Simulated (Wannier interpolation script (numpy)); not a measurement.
# Where the Berry curvature of Co sits

Cobalt (Co), hexagonal, space group P6₃/mmc (No. 194), with a = 2.507 Å and c = 4.070 Å. The curvature comes from a PBE run with spin–orbit coupling in the unnamed code, interpolated by Wannier functions on 6 × 6 × 4 k-points. The map shows the x component of the Berry curvature of the filled states on the plane through Γ at right angles to x, over one repeat of the reciprocal lattice. Here x lies along a and z along c. The majority spins point along +x; turning them round would reverse the colours.

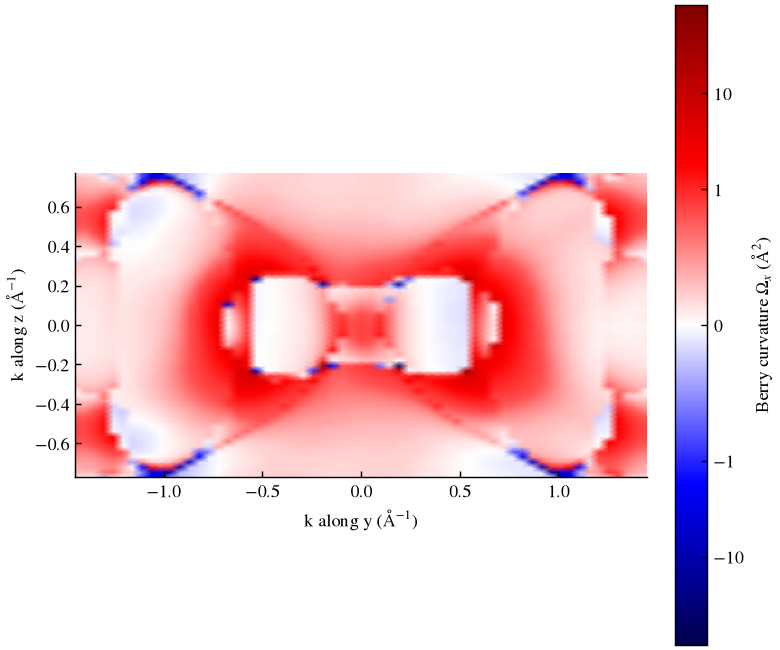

The curvature is uneven: 8 % of the points hold half of its total size. Sampled on 61 × 61 points, the values run from −82 to 47 Å², and the colour scale is logarithmic away from zero. The points lie 0.048 Å⁻¹ apart; finer structure doesn't show, so thin lines can break up into dashes, and the extremes depend on the spacing. Large values arise where a filled and an empty band nearly touch. Sums over the zone, such as the Hall conductivity, therefore need dense meshes.

Values given without a source come from calculations.

Run time: 98 s on 2 threads of Arm Neoverse V2, shared host (Wannier interpolation script, sums over meshes up to 54×54×36, PBE, spin-orbit, Co, 2 atoms, k-mesh 6×6×4, cutoff 1040 eV). The earlier runs whose files it reads are not counted.
